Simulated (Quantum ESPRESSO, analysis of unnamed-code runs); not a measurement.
# MgO (Fm-3m):V_O, the line between charges +2/+1 (Quantum ESPRESSO), part 2 of 2

How strongly does a change of charge (+2/+1) at V_O couple to the lattice of MgO (Fm-3m)? Model: a cell of 54 host atoms with 1 O taken out.

Quantum ESPRESSO 7.5; Quantum ESPRESSO plane-wave DFT, PBE, GBRV 1.5 PBE potentials; two charge states of a defect supercell and the line between their minima.

So far: The structure; Relaxation at charge +2.

## 3. Relaxation at charge +1

Level of this step: Quantum ESPRESSO plane-wave DFT, PBE, GBRV 1.5 PBE potentials; relaxation of all atoms of a defect supercell at fixed charge in a uniform background (Quantum ESPRESSO).

The state with one electron more starts from the ideal cell with other random displacements.

Contents of pw.in:

```
&CONTROL
  calculation = 'relax'
  prefix = 'pwscf'
  outdir = './tmp'
  pseudo_dir = './pseudo'
  tprnfor = .true.
  disk_io = 'low'
  nstep = 90
  forc_conv_thr = 0.00047
  etot_conv_thr = 0.0001
/
&SYSTEM
  ibrav = 0
  nat = 53
  ntyp = 2
  ecutwfc = 45
  ecutrho = 360
  nbnd = 221
  occupations = 'smearing'
  smearing = 'fd'
  degauss = 0.00073499
  nspin = 2
  starting_magnetization(1) = 0.05
  starting_magnetization(2) = 0.0833
  tot_magnetization = 1
  tot_charge = 1
  nosym = .true.
/
&ELECTRONS
  conv_thr = 5d-08
  electron_maxstep = 100
  mixing_beta = 0.3
/
&IONS
  ion_dynamics = 'bfgs'
/
ATOMIC_SPECIES
Mg    24.3050 mg_pbe_v1.4.uspp.F.UPF
O     15.9990 o_pbe_v1.2.uspp.F.UPF
CELL_PARAMETERS angstrom
   0.0000000000    6.3822153813    6.3822153813
   6.3822153813    0.0000000000    6.3822153813
   6.3822153813    6.3822153813    0.0000000000
ATOMIC_POSITIONS crystal
Mg    -0.0000535091    0.0008463208   -0.0024239075
O      0.1630591987    0.1697840497    0.1668567689
[... 25 atom lines left out ...]
Mg     0.3346505633    0.3318222560    0.6670961592
[... 3 atom lines left out ...]
Mg     0.3304436796    0.6668005084    0.3363337321
[... 1 atom line left out ...]
Mg     0.3332592281    0.6668310233    0.6666151217
[... 9 atom lines left out ...]
Mg     0.6647265832    0.3310035319    0.3343581461
[... 1 atom line left out ...]
Mg     0.6662632868    0.3342431727    0.6673289266
[... 3 atom lines left out ...]
Mg     0.6657438070    0.6667759017    0.3344149558
[... 2 atom lines left out ...]
O      0.8310559067    0.8350575076    0.8318667366
K_POINTS gamma
```

Command:

```sh
> OMP_NUM_THREADS=1 mpirun -n 4 pw.x -in pw.in > pw.out
```

The program printed:

```text
[shortened: banners, details of potentials and solvers, and blank lines are left out]
[banner, memory and clock lines left out]
     gamma-point specific algorithms are used
     one sub-group per band group will be used
     bravais-lattice index     =            0
     lattice parameter (alat)  =      17.0563  a.u.
     unit-cell volume          =    3508.6574 (a.u.)^3
     number of atoms/cell      =           53
     number of atomic types    =            2
     number of electrons       =       425.00 (up: 213.00, down: 212.00)
     number of Kohn-Sham states=          221
     kinetic-energy cutoff     =      45.0000  Ry
     charge density cutoff     =     360.0000  Ry
     scf convergence threshold =      5.0E-08
     mixing beta               =       0.3000
     number of iterations used =            8  plain     mixing
     energy convergence thresh.=      1.0E-04
     force convergence thresh. =      4.7E-04
     Exchange-correlation= SLA  PW   PBE  PBE
                           (   1   4   3   4   0   0   0)
     nstep                     =           90
     crystal axes: (cart. coord. in units of alat)
               a(1) = (   0.000000   0.707107   0.707107 )
               a(2) = (   0.707107   0.000000   0.707107 )
               a(3) = (   0.707107   0.707107   0.000000 )
     PseudoPot. # 1 for Mg read from file:
     mg_pbe_v1.4.uspp.F.UPF
     Pseudo is Ultrasoft, Zval = 10.0
[...]
PseudoPot. # 2 for O  read from file:
     o_pbe_v1.2.uspp.F.UPF
     Pseudo is Ultrasoft + core correction, Zval =  6.0
[...]
atomic species   valence    mass     pseudopotential
[...]
number of bfgs steps    =   9
     energy             old  =   -4230.5512672287 Ry
     energy             new  =   -4230.5512971871 Ry
     CASE: energy            _new < energy            _old
     new trust radius        =       0.0031125395 bohr
[...]
ATOMIC_POSITIONS (crystal)
Mg              -0.0002463431        0.0002748799       -0.0003931522
[...]
Self-consistent Calculation
     iteration #  1     ecut=    45.00 Ry     beta= 0.30
     total energy              =   -4230.55131345 Ry
     estimated scf accuracy    <       0.00000722 Ry
     total magnetization       =     1.00 Bohr mag/cell
[...]
iteration #  6     ecut=    45.00 Ry     beta= 0.30
[...]
k = 0.0000 0.0000 0.0000 (  8967 PWs)   bands (ev):
   -65.2400 -65.2392 -65.2379 -65.2375 -65.2368 -65.2364 -65.0752 -65.0732
[...]
k = 0.0000 0.0000 0.0000 (  8967 PWs)   bands (ev):
   -65.2296 -65.2287 -65.2274 -65.2271 -65.2264 -65.2260 -65.0739 -65.0719
[...]
the spin up/dw Fermi energies are     9.9259    9.9259 ev
!    total energy              =   -4230.55131343 Ry
     estimated scf accuracy    <          1.5E-10 Ry
[...]
total magnetization       =     1.00 Bohr mag/cell
     absolute magnetization    =     1.05 Bohr mag/cell
     convergence has been achieved in   6 iterations
     Forces acting on atoms (cartesian axes, Ry/au):
     atom    1 type  1   force =     0.00003974   -0.00002059    0.00015050
[...]
Total force =     0.002591     Total SCF correction =     0.000050
[...]
bfgs converged in  11 scf cycles and  10 bfgs steps
[...]
End of BFGS Geometry Optimization
     Final energy             =   -4230.5513134301 Ry
[...]
ATOMIC_POSITIONS (crystal)
Mg              -0.0002463431        0.0002748799       -0.0003931522
```

Relaxation path:

| step | energy less that of the first step (eV) |
| --- | --- |
| 0 | 0.0000 |
| 1 | -0.5100 |
| 2 | -0.7723 |
| 3 | -0.8324 |
| 4 | -0.8473 |
| 5 | -0.8548 |
| 6 | -0.8564 |
| 7 | -0.8578 |
| 8 | -0.8584 |
| 9 | -0.8588 |
| 10 | -0.8590 |

The atoms that moved most (Å):

| atom | dx | dy | dz | length |
| --- | --- | --- | --- | --- |
| Mg32 | -0.020 | -0.112 | 0.018 | 0.115 |
| Mg50 | -0.008 | -0.005 | 0.115 | 0.115 |
| Mg28 | 0.005 | -0.015 | -0.107 | 0.108 |
| Mg34 | 0.107 | -0.001 | -0.001 | 0.107 |
| Mg44 | -0.100 | 0.001 | 0.029 | 0.104 |
| Mg46 | -0.010 | 0.102 | -0.002 | 0.102 |
| O31 | 0.029 | 0.064 | -0.011 | 0.071 |
| O45 | -0.023 | -0.036 | -0.031 | 0.052 |

Levels next to the filling edge at the end (bands from 1, the run's own zero):

| spin | band | energy (eV) | filled by count |
| --- | --- | --- | --- |
| up | 209 | 6.976 | yes |
| up | 210 | 7.341 | yes |
| up | 211 | 7.342 | yes |
| up | 212 | 7.342 | yes |
| up | 213 | 8.821 | yes |
| up | 214 | 12.354 | no |
| up | 215 | 13.916 | no |
| up | 216 | 13.917 | no |
| up | 217 | 13.918 | no |
| up | 218 | 14.797 | no |
| down | 208 | 6.979 | yes |
| down | 209 | 6.980 | yes |
| down | 210 | 7.348 | yes |
| down | 211 | 7.348 | yes |
| down | 212 | 7.349 | yes |
| down | 213 | 10.222 | no |
| down | 214 | 12.589 | no |
| down | 215 | 14.381 | no |
| down | 216 | 14.381 | no |
| down | 217 | 14.382 | no |

First to last step the energy falls by 0.859 eV; the largest move, 0.12 Å, is that of Mg32 and 1 other atom alike.

## 4. Single points along the line

The straight line between the two minima reduces the change of structure to one coordinate; points past both ends test how harmonic the wells are.

R(λ) = R₀ + λ (R₁ − R₀), centre of mass held: λ = 0 is the minimum of charge +1, λ = 1 that of charge +2. One of the runs, charge +2 at λ = 0:

Contents of pw.in:

```
&CONTROL
  calculation = 'scf'
  prefix = 'pwscf'
  outdir = './tmp'
  pseudo_dir = './pseudo'
  tprnfor = .true.
  disk_io = 'low'
/
&SYSTEM
  ibrav = 0
  nat = 53
  ntyp = 2
  ecutwfc = 45
  ecutrho = 360
  nbnd = 220
  occupations = 'smearing'
  smearing = 'fd'
  degauss = 0.00073499
  tot_charge = 2
  nosym = .true.
/
&ELECTRONS
  conv_thr = 5d-08
  electron_maxstep = 100
  mixing_beta = 0.5
  startingpot = 'file'
  startingwfc = 'file'
/
ATOMIC_SPECIES
Mg    24.3050 mg_pbe_v1.4.uspp.F.UPF
O     15.9990 o_pbe_v1.2.uspp.F.UPF
CELL_PARAMETERS angstrom
   0.0000000000    6.3822153813    6.3822153813
   6.3822153813    0.0000000000    6.3822153813
   6.3822153813    6.3822153813    0.0000000000
ATOMIC_POSITIONS crystal
Mg    -0.0002463431    0.0002748799   -0.0003931522
O      0.1662199032    0.1667033741    0.1660660271
[... 25 atom lines left out ...]
Mg     0.3246933285    0.3250366555    0.6747398887
[... 3 atom lines left out ...]
Mg     0.3245941941    0.6754736595    0.3245844853
[... 1 atom line left out ...]
Mg     0.3246944230    0.6752214845    0.6749703047
[... 9 atom lines left out ...]
Mg     0.6748806483    0.3253319794    0.3243727655
[... 1 atom line left out ...]
Mg     0.6749309146    0.3253294228    0.6746363888
[... 3 atom lines left out ...]
Mg     0.6749191728    0.6755432826    0.3244593442
[... 2 atom lines left out ...]
O      0.8333326962    0.8339292402    0.8332224431
K_POINTS gamma
```

The program printed:

```text
[shortened: banners, details of potentials and solvers, and blank lines are left out]
[banner, memory and clock lines left out]
     gamma-point specific algorithms are used
     one sub-group per band group will be used
     bravais-lattice index     =            0
     lattice parameter (alat)  =      17.0563  a.u.
     unit-cell volume          =    3508.6574 (a.u.)^3
     number of atoms/cell      =           53
     number of atomic types    =            2
     number of electrons       =       424.00
     number of Kohn-Sham states=          220
     kinetic-energy cutoff     =      45.0000  Ry
     charge density cutoff     =     360.0000  Ry
     scf convergence threshold =      5.0E-08
     mixing beta               =       0.5000
     number of iterations used =            8  plain     mixing
     Exchange-correlation= SLA  PW   PBE  PBE
                           (   1   4   3   4   0   0   0)
     crystal axes: (cart. coord. in units of alat)
[...]
Check: negative core charge=   -0.000002
     The initial density is read from file :
     ./tmp/pwscf.save/charge-density
     Self-consistent Calculation
     iteration #  1     ecut=    45.00 Ry     beta= 0.50
     total energy              =   -4214.63330329 Ry
     estimated scf accuracy    <      50.66524331 Ry
     iteration #  2     ecut=    45.00 Ry     beta= 0.50
[...]
total energy              =   -4231.17840224 Ry
     estimated scf accuracy    <       0.00000027 Ry
     iteration # 12     ecut=    45.00 Ry     beta= 0.50
[...]
k = 0.0000 0.0000 0.0000 (  8967 PWs)   bands (ev):
   -65.5863 -65.5850 -65.5830 -65.5824 -65.5818 -65.5813 -64.8868 -64.8847
[...]
the Fermi energy is     8.1711 ev
!    total energy              =   -4231.17840228 Ry
     estimated scf accuracy    <       0.00000004 Ry
[...]
convergence has been achieved in  12 iterations
     Forces acting on atoms (cartesian axes, Ry/au):
     atom    1 type  1   force =     0.00001999    0.00000734    0.00013940
[...]
Total force =     0.179432     Total SCF correction =     0.000429
```

Energies over each state's relaxed minimum (eV):

| λ | Q (amu½ Å) | charge +2 | charge +1 |
| --- | --- | --- | --- |
| -0.5 | -0.570 | 1.1748 | 0.1291 |
| 0 | 0.000 | 0.5262 | 0.0000 |
| 0.33 | 0.376 | 0.2375 | 0.0556 |
| 0.67 | 0.764 | 0.0580 | 0.2271 |
| 1 | 1.141 | 0.0000 | 0.5013 |
| 1.5 | 1.711 | 0.1344 | 1.1100 |

## 5. Configuration-coordinate diagram

Each curve is fitted by a parabola E = ½ Ω² Q² through its minimum; S = relaxation energy / ħΩ.

ΔQ = 1.141 amu½ Å, ΔR = 0.244 Å, modal mass 21.8 amu.

| state | ħΩ (meV) | relaxation energy (eV) | S | largest miss (meV) |
| --- | --- | --- | --- | --- |
| charge +2 | 58.0 | 0.526 | 9.08 | 3.6 |
| charge +1 | 56.4 | 0.501 | 8.89 | 6.0 |

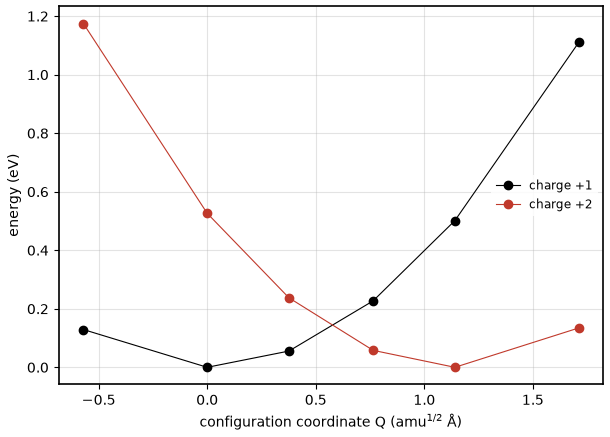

The computed points of both states, each from its own minimum.

## 6. Outcome

```json
{
  "ΔQ": "1.14 amu½ Å",
  "relaxation energy of charge plus 2": "0.53 eV",
  "relaxation energy of charge plus 1": "0.50 eV",
  "Huang–Rhys factor of charge plus 1": "8.9"
}
```

In words: The change of charge moves the atoms by ΔQ = 1.14 amu½ Å, and the cell's lattice takes up 0.53 eV (charge +2) and 0.50 eV (charge +1). From the minimum of charge +1 to that of charge +2 the largest moves are about 0.08 Å, by 6 Mg atoms, 2.2 Å from the defect's centre. These are differences at fixed charge from uncorrected cell energies; ions beyond the cell can't answer, so in an ionic host they are too small. No level is placed here, since that needs the host's edges and a correction. Limits: one start from small random displacements, which can miss a deeper distorted minimum; one cell of 53 atoms at the zone centre, images 9.0 Å apart; that one point can miss the host's band edges, so a level near an edge may be bound by the sampling alone; PBE makes the gap too small and tends to spread out bound carriers.

[Logs are printed without paths, hosts, clocks, repeated set-up lines and the standing remarks that a program may print on its own settings, such as how far it seeks lower states.]

[Hosts, paths, dates, database ids (printed as entryN), source tags and the programs' standing remarks are cut or masked in the printed files.]
